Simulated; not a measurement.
**Run report: CH₄F₂OSi, geometry relaxation**

System: CH₄F₂OSi.
Method: RKS PBE0-D4/def2-SVP.

The input holds or restrains some coordinates.

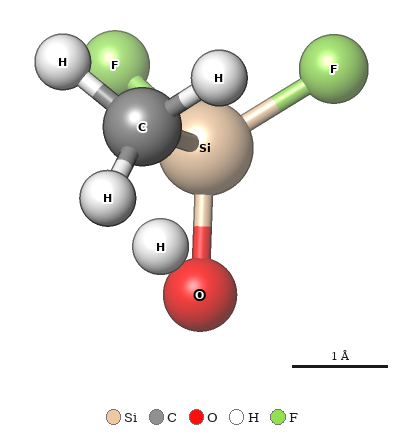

Figure 1. The starting structure (ball-and-stick view, seen at an oblique angle). Bond lengths as drawn: C–H 1.09 to 1.10 Å, C–Si 2.06 Å, F–Si 1.59 Å and O–Si 1.55 Å.

### The input
```yaml
crystal:
  periodic: [false, false, false]
  atoms:
    - {symbol: Si, position_ang: [-0.789200, 0.153200, 0.719000]}
    - {symbol: C, position_ang: [0.801400, -0.110300, -0.561700]}
    - {symbol: O, position_ang: [-1.829800, -0.152200, -0.386100]}
    - {symbol: H, position_ang: [-0.558500, -0.250500, -0.953300]}
    - {symbol: F, position_ang: [-0.613900, 1.582100, 1.398600]}
    - {symbol: F, position_ang: [-0.545200, -0.784200, 1.982500]}
    - {symbol: H, position_ang: [1.416100, -0.825300, -0.022900]}
    - {symbol: H, position_ang: [1.301300, 0.853000, -0.575700]}
    - {symbol: H, position_ang: [0.817800, -0.465700, -1.600400]}
basis:
  gaussian: {orbitals: def2-SVP}
hamiltonian: {xc: pbe0, dispersion: d4}
relax: {f_tol: 0.04, max_steps: 150, escape_saddle: false, constraints: [{distance: [1, 3]}, {distance: [0, 1]}, {distance: [2, 3]}]}
```

Hardware: 4 threads of Intel Xeon @ 2.50GHz, 180 GiB of memory available, shared host.

Launch command:
```bash
dft run in.yaml --threads 4 --pin off --events-out ev --progress --plain --max-ram 9574MiB
```

### The program's output
```
Functional definition: PBE0
  name "PBE0"
  cite "Adamo & Barone, J. Chem. Phys. 110, 6158 (1999) doi:10.1063/1.478522"
  cite "Perdew, Burke & Ernzerhof, Phys. Rev. Lett. 77, 3865 (1996) doi:10.1103/PhysRevLett.77.3865"
  parent pbe
  parameter a = 0.25
  parameter kappa = 0.804
  parameter beta = 0.06672455060314922
  exchange = (1 - a)*pbe_x(kappa = kappa, mu = beta*pi^2/3) + a*exact_x
  correlation = pbe_c(beta = beta)
968 factors; integrals over basis functions are off by at most 3.6e-4 eV
mean field evaluation 1: about -16433.4186 eV, gradient 6.7e1 eV
mean field evaluation 2: about -16421.7864 eV, gradient 1.0e2 eV
mean field evaluation 4: about -16441.5891 eV, gradient 2.8e0 eV
mean field evaluation 8: about -16441.6104 eV, gradient 6.4e-2 eV
mean field evaluation 16: about -16441.6104 eV, gradient 6.1e-6 eV
mean field -16441.61043823 eV, -604.2180390810 hartree, gradient 6.1e-6 eV, S^2 0.000000; 0 other end points of the search recorded, 0 dependent functions left out
the calculation of the forces begins
reference -16441.61046051 eV, -604.2180399000 hartree; 25, 25 occupied and 69, 69 virtual orbitals, 968 factors
relax step   1: F+E_penalty+E_count = -16441.74220056 eV  Δ(F+E_penalty+E_count) = +0.000e0 eV  max|allowed force component| = 1.240e0 eV/Å  Δτ_max = 0.0000 Å  (27 SCF iters, accepted)
  distance C 1 - H 3 held at 1.422088 Å   reaction = -5.9561e-1 eV/Å
  distance Si 0 - C 1 held at 2.059037 Å   reaction = +1.1697e0 eV/Å
  distance O 2 - H 3 held at 1.395558 Å   reaction = +1.1795e0 eV/Å
these checks for a lower state are left out or cut short: starts, cluster_reference, orbital_swaps, neighbouring_geometries, increment
968 factors; integrals over basis functions are off by at most 3.6e-4 eV
mean field -16441.67468604 eV, -604.2204001444 hartree, gradient 8.5e-5 eV, S^2 0.000000; 0 other end points of the search recorded, 0 dependent functions left out
the calculation of the forces begins
reference -16441.67470826 eV, -604.2204009610 hartree; 25, 25 occupied and 69, 69 virtual orbitals, 968 factors
relax step   2: F+E_penalty+E_count = -16441.80625026 eV  Δ(F+E_penalty+E_count) = -6.405e-2 eV  max|allowed force component| = 6.118e-1 eV/Å  Δτ_max = 0.0427 Å  (26 SCF iters, accepted)
  distance C 1 - H 3 held at 1.422088 Å   reaction = -6.2595e-1 eV/Å
  distance Si 0 - C 1 held at 2.059037 Å   reaction = +9.5615e-1 eV/Å
  distance O 2 - H 3 held at 1.395558 Å   reaction = +1.2784e0 eV/Å
these checks for a lower state are left out or cut short: starts, cluster_reference, orbital_swaps, neighbouring_geometries, increment
968 factors; integrals over basis functions are off by at most 3.6e-4 eV
mean field -16441.69417793 eV, -604.2211164585 hartree, gradient 8.8e-5 eV, S^2 0.000000; 0 other end points of the search recorded, 0 dependent functions left out
the calculation of the forces begins
reference -16441.69420013 eV, -604.2211172740 hartree; 25, 25 occupied and 69, 69 virtual orbitals, 968 factors
relax step   3: F+E_penalty+E_count = -16441.82554792 eV  Δ(F+E_penalty+E_count) = -1.930e-2 eV  max|allowed force component| = 1.931e-1 eV/Å  Δτ_max = 0.0287 Å  (27 SCF iters, accepted)
  distance C 1 - H 3 held at 1.422088 Å   reaction = -5.4824e-1 eV/Å
  distance Si 0 - C 1 held at 2.059037 Å   reaction = +8.2713e-1 eV/Å
  distance O 2 - H 3 held at 1.395558 Å   reaction = +1.5271e0 eV/Å
these checks for a lower state are left out or cut short: starts, cluster_reference, orbital_swaps, neighbouring_geometries, increment
968 factors; integrals over basis functions are off by at most 3.6e-4 eV
mean field -16441.69594331 eV, -604.2211813350 hartree, gradient 8.4e-5 eV, S^2 0.000000; 0 other end points of the search recorded, 0 dependent functions left out
the calculation of the forces begins
reference -16441.69596559 eV, -604.2211821535 hartree; 25, 25 occupied and 69, 69 virtual orbitals, 968 factors
relax step   4: F+E_penalty+E_count = -16441.82736460 eV  Δ(F+E_penalty+E_count) = -1.817e-3 eV  max|allowed force component| = 3.177e-1 eV/Å  Δτ_max = 0.0343 Å  (26 SCF iters, accepted)
  distance C 1 - H 3 held at 1.422088 Å   reaction = -6.2780e-1 eV/Å
  distance Si 0 - C 1 held at 2.059037 Å   reaction = +9.3629e-1 eV/Å
  distance O 2 - H 3 held at 1.395558 Å   reaction = +1.6223e0 eV/Å
these checks for a lower state are left out or cut short: starts, cluster_reference, orbital_swaps, neighbouring_geometries, increment
968 factors; integrals over basis functions are off by at most 3.6e-4 eV
mean field evaluation 32: about -16441.6866 eV, gradient 8.4e-1 eV
mean field -16441.69825332 eV, -604.2212662260 hartree, gradient 8.9e-5 eV, S^2 0.000000; 0 other end points of the search recorded, 0 dependent functions left out
the calculation of the forces begins
reference -16441.69827556 eV, -604.2212670434 hartree; 25, 25 occupied and 69, 69 virtual orbitals, 968 factors
relax step   5: F+E_penalty+E_count = -16441.82961839 eV  Δ(F+E_penalty+E_count) = -2.254e-3 eV  max|allowed force component| = 2.210e-2 eV/Å  Δτ_max = 0.0090 Å  (27 SCF iters, accepted)
  distance C 1 - H 3 held at 1.422088 Å   reaction = -6.1536e-1 eV/Å
  distance Si 0 - C 1 held at 2.059037 Å   reaction = +8.9207e-1 eV/Å
  distance O 2 - H 3 held at 1.395558 Å   reaction = +1.6094e0 eV/Å
```

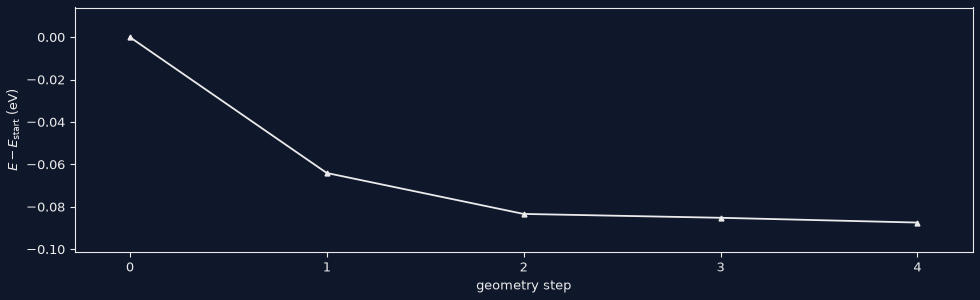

Figure 2. Progress of the restrained relaxation, step by step (the first geometry is step 0 here and step 1 in the log).

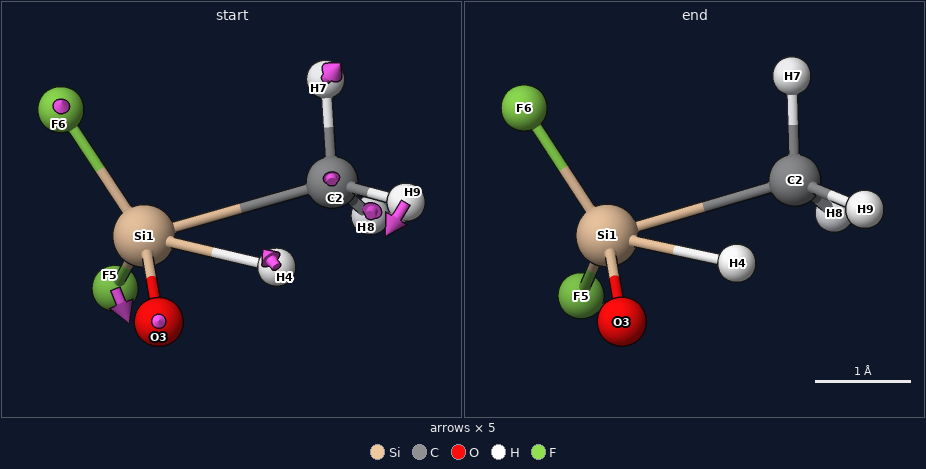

Figure 3. Before (left) and after (right) the restrained relaxation, at one scale (ball-and-stick view, seen at a tilt). The pink arrows give the displacements, magnified 5 times. H9 moves most after the best rigid fit: 0.087 Å. Largest moves by element: H 0.087 Å, F 0.083 Å, C 0.035 Å, O 0.027 Å, Si 0.015 Å. Among the contacts that change: Si1–H4 1.736 → 1.695 Å, Si1–O3 1.548 → 1.582 Å, C2–H7 1.086 → 1.100 Å, C2–H9 1.098 → 1.111 Å. Among the angles that change: Si1–C2–H9 129.9° → 124.4°, F5–Si1–F6 100.0° → 104.6°, Si1–C2–H7 102.3° → 104.8°. After 4 geometry steps the energy has fallen by 0.087 eV. The largest force component goes from 1.2 to 0.022 eV/Å. (Atoms are counted from 1 in the order of the input.)

```
968 factors; integrals over basis functions are off by at most 3.6e-4 eV
mean field -16441.69825332 eV, -604.2212662260 hartree, gradient 8.9e-5 eV, S^2 0.000000; 1 other end points of the search recorded, 0 dependent functions left out
the calculation of the forces begins
reference -16441.69827556 eV, -604.2212670434 hartree; 25, 25 occupied and 69, 69 virtual orbitals, 968 factors
Total energy: -16441.82964064 eV, -604.2260946209 hartree
Atom 0 at    -0.778775     0.159979     0.726615 Å, force     0.695345    -0.122133    -0.537549 eV/Å
Atom 1 at     0.825485    -0.105171    -0.536587 Å, force    -0.101123     0.186029     0.714217 eV/Å
Atom 2 at    -1.840584    -0.174816    -0.397217 Å, force     1.512371    -0.094784    -0.577382 eV/Å
Atom 3 at    -0.541023    -0.259497    -0.898766 Å, force    -2.081055     0.026511     0.411677 eV/Å
Atom 4 at    -0.641561     1.633942     1.339256 Å, force    -0.004627    -0.003748     0.006431 eV/Å
Atom 5 at    -0.547784    -0.819194     1.973733 Å, force    -0.003798     0.011588     0.008561 eV/Å
Atom 6 at     1.437946    -0.880173    -0.053211 Å, force    -0.013216    -0.000713    -0.001618 eV/Å
Atom 7 at     1.342727     0.864718    -0.554716 Å, force    -0.004573    -0.002195    -0.002236 eV/Å
Atom 8 at     0.743569    -0.419689    -1.599107 Å, force     0.000676    -0.000555    -0.022102 eV/Å
Dipole moment:     0.681200    -0.053786    -0.305170 e Å
```

### Trajectory as extended XYZ (Å, eV, eV/Å), 5 frames, from step=1 to step=5
```
9
Properties=species:S:1:pos:R:3:forces:R:3 step=1 energy=-16441.74220
Si   -0.7892    0.1532    0.7190    1.6628   0.0556   0.0381
C     0.8014   -0.1103   -0.5617   -0.2521   0.2823   0.8429
O    -1.8298   -0.1522   -0.3861    0.1054  -0.4111  -1.7192
H    -0.5585   -0.2505   -0.9533   -1.7545   0.1227   0.9261
F    -0.6139    1.5821    1.3986    0.0004   0.5934  -0.1088
F    -0.5452   -0.7842    1.9825    0.0285  -0.5760   0.1909
H     1.4161   -0.8253   -0.0229    0.2216  -0.4372   0.2511
H     1.3013    0.8530   -0.5757    0.1773   0.4991  -0.0529
H     0.8178   -0.4657   -1.6004   -0.1894  -0.1288  -0.3683
9
Properties=species:S:1:pos:R:3:forces:R:3 step=2 energy=-16441.80625
Si   -0.7931    0.1514    0.7145    1.3109   0.0630  -0.0240
C     0.8141   -0.1035   -0.5471   -0.1047   0.1707   0.6834
O    -1.8432   -0.1587   -0.4011    0.7909  -0.2545  -1.0867
H    -0.5506   -0.2483   -0.9196   -1.8283   0.0578   0.5343
F    -0.6118    1.5943    1.3751   -0.0688   0.3333  -0.0971
F    -0.5431   -0.8019    1.9716   -0.0444  -0.3479   0.0683
H     1.4322   -0.8430   -0.0215   -0.0011  -0.0973   0.0332
H     1.3197    0.8693   -0.5767   -0.0052   0.0973  -0.0183
H     0.7759   -0.4595   -1.5952   -0.0495  -0.0224  -0.0930
9
Properties=species:S:1:pos:R:3:forces:R:3 step=3 energy=-16441.82555
Si   -0.7849    0.1549    0.7185    0.8031  -0.0365  -0.3129
C     0.8235   -0.1033   -0.5409   -0.1389   0.1383   0.6312
O    -1.8455   -0.1671   -0.4076    1.4261  -0.0878  -0.5425
H    -0.5438   -0.2488   -0.9039   -1.9653   0.0063   0.3678
F    -0.6231    1.6155    1.3594   -0.0598   0.0398  -0.1004
F    -0.5428   -0.8147    1.9719   -0.0523  -0.0928  -0.0566
H     1.4351   -0.8641   -0.0310   -0.0253   0.0422  -0.0297
H     1.3265    0.8744   -0.5693    0.0038  -0.0409  -0.0029
H     0.7550   -0.4466   -1.5972    0.0085   0.0314   0.0459
9
Properties=species:S:1:pos:R:3:forces:R:3 step=4 energy=-16441.82737
Si   -0.7748    0.1611    0.7286    0.4839  -0.2344  -0.8947
C     0.8248   -0.1055   -0.5402   -0.0943   0.1800   0.7373
O    -1.8431   -0.1730   -0.3930    1.5964  -0.0895  -0.5025
H    -0.5436   -0.2632   -0.8937   -2.0762   0.0435   0.3844
F    -0.6397    1.6311    1.3338    0.0388   0.2121   0.1179
F    -0.5475   -0.8194    1.9679    0.0518  -0.1014   0.1820
H     1.4327   -0.8785   -0.0489    0.0125  -0.0134  -0.0170
H     1.3402    0.8653   -0.5508    0.0029   0.0049  -0.0095
H     0.7510   -0.4178   -1.6037   -0.0157  -0.0019   0.0022
9
Properties=species:S:1:pos:R:3:forces:R:3 step=5 energy=-16441.82962
Si   -0.7788    0.1600    0.7266    0.6953  -0.1221  -0.5375
C     0.8255   -0.1052   -0.5366   -0.1011   0.1860   0.7142
O    -1.8406   -0.1748   -0.3972    1.5124  -0.0948  -0.5774
H    -0.5410   -0.2595   -0.8988   -2.0811   0.0265   0.4117
F    -0.6416    1.6339    1.3393   -0.0046  -0.0037   0.0064
F    -0.5478   -0.8192    1.9737   -0.0038   0.0116   0.0086
H     1.4379   -0.8802   -0.0532   -0.0132  -0.0007  -0.0016
H     1.3427    0.8647   -0.5547   -0.0046  -0.0022  -0.0022
H     0.7436   -0.4197   -1.5991    0.0007  -0.0006  -0.0221
```

### Results in brief

| quantity | value |
| --- | --- |
| outcome | converged under the restraints of the input |
| total energy | −16441.8296 eV |
| mean-field energy | −16441.6983 eV |
| dispersion energy | −0.1314 eV |
| SCF solution under orbital rotations | stable |
| largest force (length of the vector) at the end, held atoms and coordinates included | 2.122 eV/Å |
| dipole moment | 3.59 D |
| wall time | 15 s (CPU time 46 s) |
| peak memory | 0.2 GiB |
